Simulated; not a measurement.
# B_i (void) (+1) in a 72-atom cell of AlN (P6_3mc), part 2 of 2

Aim: the structure, spin and electronic states of B_i (void) in AlN (P6_3mc) with charge +1. The model is a cell of 72 host atoms with 1 B put in.

Plane-wave PAW DFT, r2SCAN; relaxation and single points of a defect supercell at fixed charge in a uniform background.

So far: The starting structure; Relaxation, r2SCAN.

### 3. Single point

Level of this step: plane-wave PAW DFT, r2SCAN; single point of a charged defect supercell on the structure relaxed with r2SCAN; PAW set soft_1.

Defect states can disperse in a cell of this size, so the energy is taken again at a 2×2×2 shifted mesh, on the relaxed structure. This run also reports how far each state near the gap is spread.

The sampling is now a 2×2×2 shifted mesh.

qp1.point/input.yaml

```yaml
crystal:
  checkpoint: "../qp1.relax.run"
  host: checkpoint
total_charge: 1
basis:
  ecutwfc: 500
  xc_grid: 2
hamiltonian:
  xc: r2scan
  pseudopotentials: { kind: paw, paw: { folder: soft_1 } }
kpoints:
  mp_grid: { grid: [2, 2, 2], shift: [0.5, 0.5, 0.5] }
scf:
  occupations: { method: fermi_dirac, width: 0.01 }
  max_iter: 60
output:
  forces: true
  eigenvalues: true
  charged_corrections:
    epsilon: [4.49, 4.49, 4.72]
    static_epsilon: [8.15, 8.15, 9.65]
    defect_position: [0.666667, 0.666667, 0.345]
  eigenstates: { localisation: true }
  populations: true
  band_densities: [{ bands: [v1, v1] }, { bands: [c1, c1] }]
  write_density: true
  write_potential: true
  volumetric_format: npy
  elf: true
checkpoint:
  read: "../qp1.relax.run"
  write: "../qp1.point.run"
  compress: false
  write_wavefunctions: false
  write_every: 100000
```

Command:

```sh
> dft run input.yaml --threads 4 --pin off --max-ram 7536MiB --backend cpu --events-out ev --progress --plain --runs-dir out
```

Numbers of over 12 decimals in the logs are rounded to 6 here.

Output:

```text
[...]
crystal.checkpoint: the structure is that of <dir>, a `relax` run, at its step 8: its result, under r2scan at a charge of 1 e; 73 atoms read, 0 with a starting moment; crystal.structure_sha256 for this input is
[...]
Crystal: 73 atoms, lattice volume = 748.907 Å³
Basis set: ecut = 500 eV, 18913 PW (Γ), exchange–correlation on 144×144×150 points (8 copies of the dense FFT grid, shifted against one another)
Bands: 218, of which v1, the nominal top of the filled ones, is band 145 counted from 1 (144 counted from 0)
Symmetry: 1 space group operations
[...]
k-points: 4 of 8 (time reversal used)
[...]
SCF iter   6: F=-33585.844233 eV  HF=-33585.844233 eV  |F-HF|=9.27e-9  |Δ(HF+E_count)|=   3.39e-7  Δρ=2.67e-6  dr2=3.78e-8  dr2_τ=3.87e-9  ethr=3.45e-11  ⟨swp⟩=11.2  Hψ=6238  notcnv=0
SCF 1 converged in 6 iterations: F = -33585.844233 eV  dr2 = 3.78e-8
[...]
SCF converged after 6 iterations
Free energy (F): -33585.844233 eV
[...]
Internal energy: -33585.844233 eV  (E = F + TS)
E sigma→0 (E₀):  -33585.844233 eV
Fermi energy:    10.747617 eV
[...]
--- Forces (eV/Å), atoms counted from 1 ---
  atom   1  Al     0.02735463    -0.01575584    -0.01144840
  atom   2  Al    -0.01923479     0.00688935    -0.01497958
  [... 30 atoms left out ...]
  atom  33  Al     0.02736128    -0.01551773    -0.02081692
  [... 1 atom left out ...]
  atom  35  N     -0.00809104     0.02446799    -0.02702897
  atom  36  N     -0.01363614     0.02248475     0.04116992
  [... 4 atoms left out ...]
  atom  41  Al     0.01023805    -0.00213061    -0.02309934
  [... 1 atom left out ...]
  atom  43  N      0.07556554    -0.03953958     0.02458420
  [... 16 atoms left out ...]
  atom  60  N     -0.02286516     0.00500620    -0.00766938
  [... 4 atoms left out ...]
  atom  65  Al     0.02418387    -0.01251396    -0.01804404
  [... 1 atom left out ...]
  atom  67  N     -0.02045070    -0.01200979    -0.03252855
  atom  68  N     -0.01908885    -0.00011334     0.04208737
  [... 4 atoms left out ...]
  atom  73  B     -0.00789037     0.00551906     0.02412938
  max |Σ_I F_I| component: 1.95e-2 eV/Å
[...]
F Makov-Payne    = n/a  (the rows are of the electrons' constant alone; dft place-levels tells what screens the charge)
[...]
--- Band table (eV) ---
[...]
[... further k-points left out ...]
--- Löwdin populations: 73 sites ---
  site symbol       q [e]
     0     Al      1.8632
     1     Al      1.8567
  [... 30 atoms left out ...]
    32     Al      1.8502
  [... 1 atom left out ...]
    34      N      5.8856
    35      N      6.0799
  [... 4 atoms left out ...]
    40     Al      1.8506
  [... 1 atom left out ...]
    42      N      5.8852
  [... 16 atoms left out ...]
    59      N      6.0798
  [... 4 atoms left out ...]
    64     Al      1.8502
  [... 1 atom left out ...]
    66      N      5.8855
    67      N      6.0798
  [... 4 atoms left out ...]
    72      B      3.2303
  spilling = 0.008500 (of n_electrons = 290.000000)
--- Band densities, each state counted as filled ---
  window                                       electrons  max residual (eV)  cut levels
  bands: [v1, v1]                               2.000000             2.8e-9           0
  bands: [c1, c1]                               2.000000             9.5e-5           0
```

Run time: 80 s. Hardware: 4 threads of Arm Neoverse V1, shared host; peak memory 4 GiB.

Under r2SCAN at a 2×2×2 shifted mesh the largest force component on this structure is 0.08 eV/Å.

States next to the filling edge at the first k-point, on the run's own zero (eigenstates.tsv). The participation number counts the atoms that a state is spread over, of 73; bands count from 0.

```
spin  band  energy (eV)  occupation  participation  largest share on  share
both   139        6.572        2.00           30.9               N44   0.06
both   140        6.645        2.00           36.1               N47   0.05
both   141        6.701        2.00           36.7               N52   0.05
both   142        6.755        2.00           28.6               N36   0.06
both   143        6.805        2.00           41.4               N28   0.05
both   144        9.263        2.00            6.7               B73   0.35
both   145       12.375        0.00           28.1               B73   0.08
both   146       12.663        0.00           33.0              Al42   0.07
both   147       12.984        0.00           54.8                N3   0.04
both   148       13.040        0.00           51.0              Al18   0.04
both   149       13.236        0.00           63.8              Al30   0.03
```

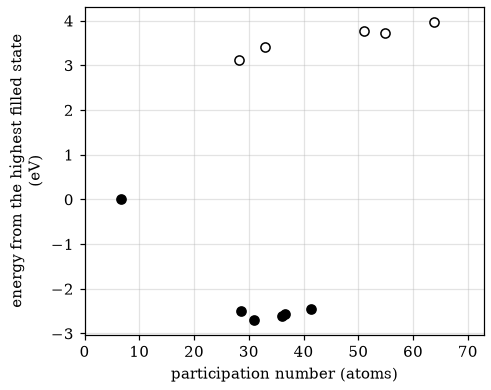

States next to the filling edge at the first k-point: energy against spread. Filled marks are occupied, open marks empty.

Under r2SCAN at the first k-point of a 2×2×2 shifted mesh, the highest filled state is spread over 7 of 73 atoms, and the lowest empty one, 3.11 eV above it, is spread over 28 of 73 atoms.

Löwdin populations of the atoms near the centre, and their excess over far atoms of the same element, which can also hold differences between inequivalent host sites (the log counts sites from 0):

| atom | distance from the centre (Å) | electrons | excess |
| --- | --- | --- | --- |
| B73 | 0.44 | 3.230 | - |
| N43 | 1.88 | 5.885 | -0.177 |
| N35 | 1.88 | 5.886 | -0.177 |
| N67 | 1.89 | 5.886 | -0.177 |
| Al41 | 1.96 | 1.851 | -0.006 |
| Al33 | 1.96 | 1.850 | -0.007 |
| Al65 | 1.96 | 1.850 | -0.007 |
| N36 | 2.49 | 6.080 | 0.017 |

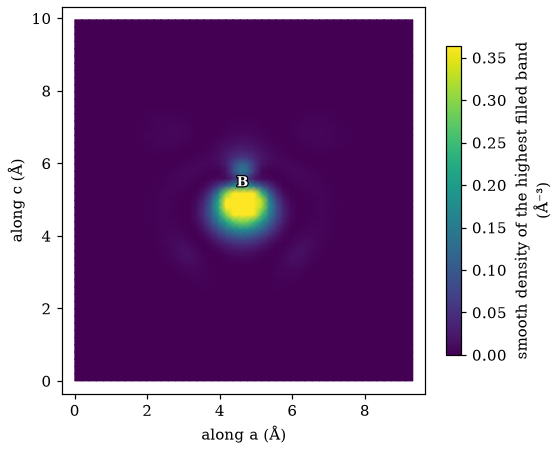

Smooth density of the highest filled band in the ac plane at fractional y = 0.667, through the centre, with atoms of B within 0.45 Å of it.

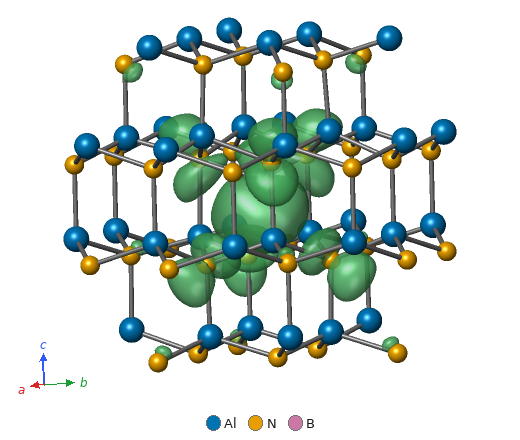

Surface of smooth density of the highest filled band = 0.017 Å⁻³, which holds about 70 % of the integral of its size. Atoms within 5.5 Å of the centre are drawn.

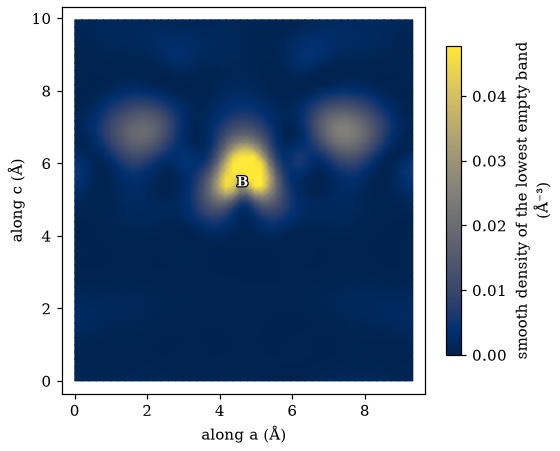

Smooth density of the lowest empty band in the ac plane at fractional y = 0.667, through the centre, with atoms of B within 0.45 Å of it.

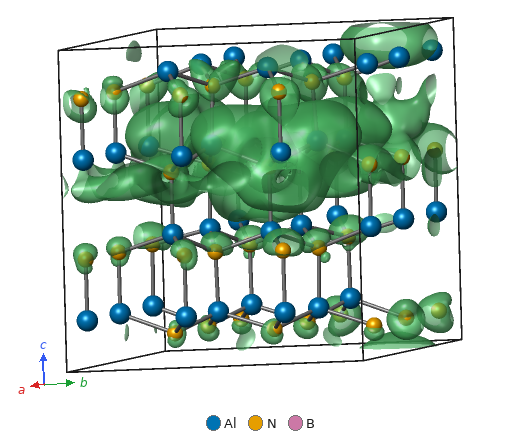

Surface of smooth density of the lowest empty band = 0.0039 Å⁻³, which holds about 70 % of the integral of its size. Bonds to atoms that aren't drawn are left out.

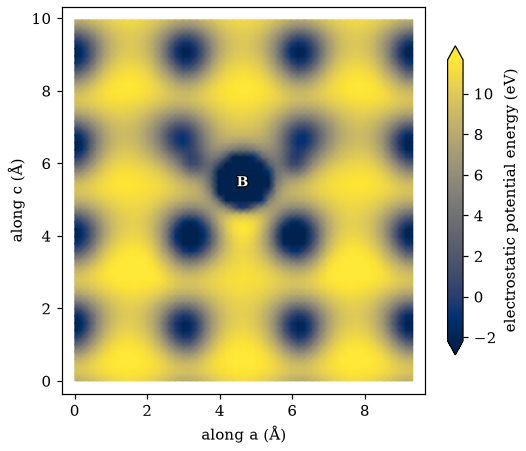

Electrostatic potential energy in the ac plane at fractional y = 0.667, through the centre, with atoms of B within 0.45 Å of it. With pseudopotentials it is smooth inside the atoms' cores, unlike the true potential.

From the caveats of place-levels on the r2SCAN run of this state at a 2×2×2 shifted mesh, each cut to its opening words:

- charge +1: it parts from the run at its places by a charge that spreads by about 2.4 Å along one vector (1.4 Å or more is wide), by its potential at epsilon [4.49, 4.49, [...]
- charge +1: the far atoms show a dipole or second moment of the defect's charge, for which the correction takes or leaves out 0.144 eV: further moments aren't read, and [...]
- charge +1: its displacements don't fall off away from the defect: farther atoms stand 0.018 Å off the host's places

### 4. What came out

| Property | Result |
| --- | --- |
| charge | +1 |
| total moment | none, the run has no spin polarisation |
| energy gained in the first finished relaxation of this state as set up | 4.90 eV, from the start as set up |
| largest displacement from the places given at the start | 0.44 Å |
| neighbours of B73 | N 1.70, N 1.70, N 1.70, Al 2.22, Al 2.22, Al 2.22, Al 2.28, Al 2.28, Al 2.28 Å |
| highest filled state at the first k-point | spread over 7 of 73 atoms |
| lowest empty state at the first k-point | 3.11 eV above it, spread over 28 of 73 atoms |

At charge +1 the cell relaxes by 4.90 eV from its start (a figure that depends in part on that start) in its first finished relaxation; after the last one (r2SCAN) atoms stand up to 0.44 Å from the places given at the start; at the first k-point the highest filled state is spread over 7 of 73 atoms and the lowest empty one lies 3.11 eV above it. place-levels (r2SCAN) holds charge +1 at 0 μB, and puts (+2/+1) at 2.23 eV and (+1/0) at 2.87 eV above the valence top, with a gap of 4.88 eV. The energy fell by 4.904 eV from the randomly displaced start; against the sites as typed, B73 ends farthest off, by 0.44 Å, once the mean shift is taken out. Against a neutral run at the same places, place-levels reads the difference in charge as wide (2.44 Å where it is widest against the cell, wide from 1.40 Å); the carrier so read can be that of either run. Keep in mind: r2SCAN makes the gap too small and tends to spread out bound carriers.

[Logs are printed without paths, hosts, clocks, repeated set-up lines and the standing remarks that a program may print on its own settings, such as how far it seeks lower states.]

[Hosts, paths, dates, database ids (printed as entryN), source tags and the programs' standing remarks are cut or masked in the printed files.]

[A defect's name tells the site on which it was built; relaxed atoms can leave that site.]

[For some hosts the program warned that the k-mesh of the response run may be too coarse for force constants and the static dielectric constant; such warnings are not shown here.]
